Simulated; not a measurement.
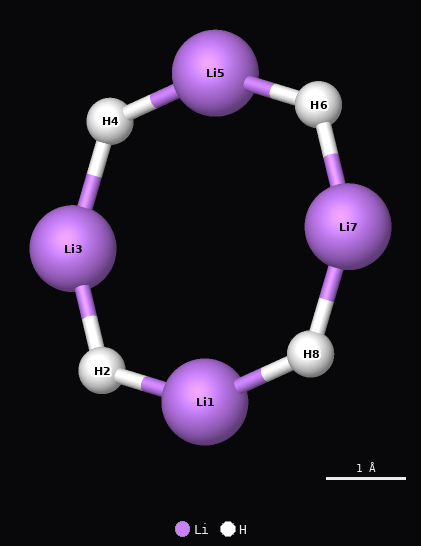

Figure 1. The structure as given in the input (ball-and-stick view, seen at a tilt; atoms are numbered from 1 in the order of the input). Sticks mark near contacts. Bond lengths as drawn: H–Li 1.68 to 1.69 Å.

Li4H4 (charge +1): single-point calculation

The run: single-point calculation of Li4H4 ((LiH)4 ring), charge +1, multiplicity 2. Method and program: UKS LC-wPBE with omega 0.15 1/bohr/def2-TZVP.

The geometry comes from this level: PBE0-D4/def2-TZVP.

The program's output:
```
Functional definition: LC-wPBE
  name "LC-wPBE"
  cite "Vydrov & Scuseria, J. Chem. Phys. 125, 234109 (2006) doi:10.1063/1.2409292"
  cite "Heyd & Scuseria, J. Chem. Phys. 120, 7274 (2004) doi:10.1063/1.1668634"
  cite "Ernzerhof & Perdew, J. Chem. Phys. 109, 3313 (1998) doi:10.1063/1.476928"
  cite "Perdew, Burke & Ernzerhof, Phys. Rev. Lett. 77, 3865 (1996) doi:10.1103/PhysRevLett.77.3865"
  parent pbe
  parameter omega = 0.4/bohr
  exchange = pbe_x_sr(omega) + exact_x_lr(omega)
  correlation = pbe_c
  with omega = 0.15/bohr from the input
these checks for a lower state are left out or cut short: starts
692 factors; their error is unknown
171 factors; integrals over basis functions are off by at most 1.8e-5 eV
mean field evaluation 1: about -873.9409 eV, gradient 4.5e0 eV
mean field evaluation 2: about -873.9749 eV, gradient 4.3e-2 eV
mean field evaluation 4: about -873.9731 eV, gradient 3.6e-5 eV
mean field -873.97307044 eV, -32.1179179384 hartree, gradient 6.1e-5 eV, S^2 0.757133; 0 other end points of the search recorded, 0 dependent functions left out
reference -873.97307052 eV, -32.1179179413 hartree; 8, 7 occupied and 72, 73 virtual orbitals, 692 factors
Total energy: -873.97307052 eV, -32.1179179413 hartree
Checks for a lower state left out: starts
```

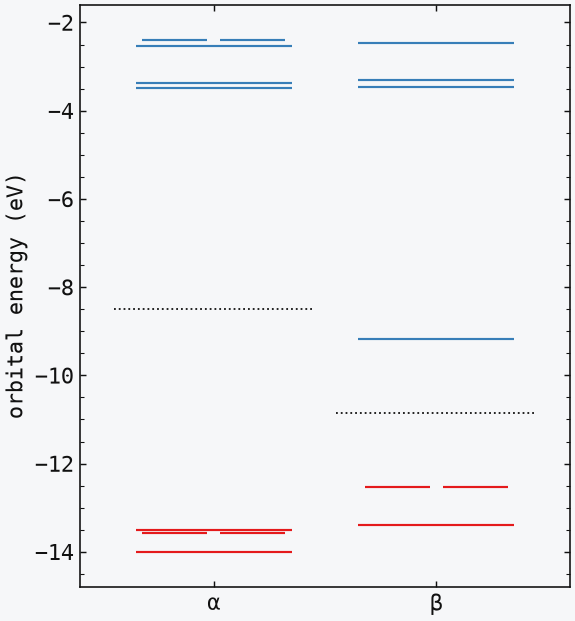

Figure 2. Orbital energies near the frontier for α and β spins; the dotted line parts filled from empty levels, and levels within 0.02 eV of each other stand side by side. α: highest filled −13.50 eV, lowest empty −3.48 eV, 10.02 eV apart; β: highest filled −12.53 eV, lowest empty −9.18 eV, 3.35 eV apart.

This output came from the following input.

Input:
```yaml
crystal:
  periodic: [false, false, false]
  atoms:
    - {symbol: Li, position_ang: [-0.888901, 0.890315, 1.703399]}
    - {symbol: H, position_ang: [-1.515634, 1.657891, 0.338014]}
    - {symbol: Li, position_ang: [-1.113738, 1.295333, -1.258132]}
    - {symbol: H, position_ang: [-0.164664, 0.311788, -2.243613]}
    - {symbol: Li, position_ang: [0.895908, -0.884082, -1.702955]}
    - {symbol: H, position_ang: [1.517529, -1.656381, -0.337910]}
    - {symbol: Li, position_ang: [1.106004, -1.301896, 1.257491]}
    - {symbol: H, position_ang: [0.163476, -0.312958, 2.243696]}
basis:
  gaussian: {orbitals: def2-TZVP, initial_orbitals: start.molden}
total_charge: 1
magnetization: {spin_polarized: true, initial_magnetization: 1}
hamiltonian: {xc: {name: LC-wPBE, parameters: {omega: 0.15/bohr}}}
scf: {omitted_lower_state_checks: [starts]}
output: {orbitals: {seedname: orbitals}}
```

Launch command:
```bash
dft run in.yaml --threads 4 --pin off --events-out ev --progress --plain --max-ram 3916MiB
```

Key numbers:

- outcome: converged
- total energy: −873.9731 eV
- ⟨S²⟩: 0.757
- SCF solution under orbital rotations: stable
- HOMO (either spin): −12.53 eV
- LUMO (either spin): −9.18 eV
- hardware: 4 threads of Arm Neoverse V2, 95 GiB of memory available, shared host
- wall time: 0.8 s (CPU time 2.6 s)
- peak memory: 0.23 GiB
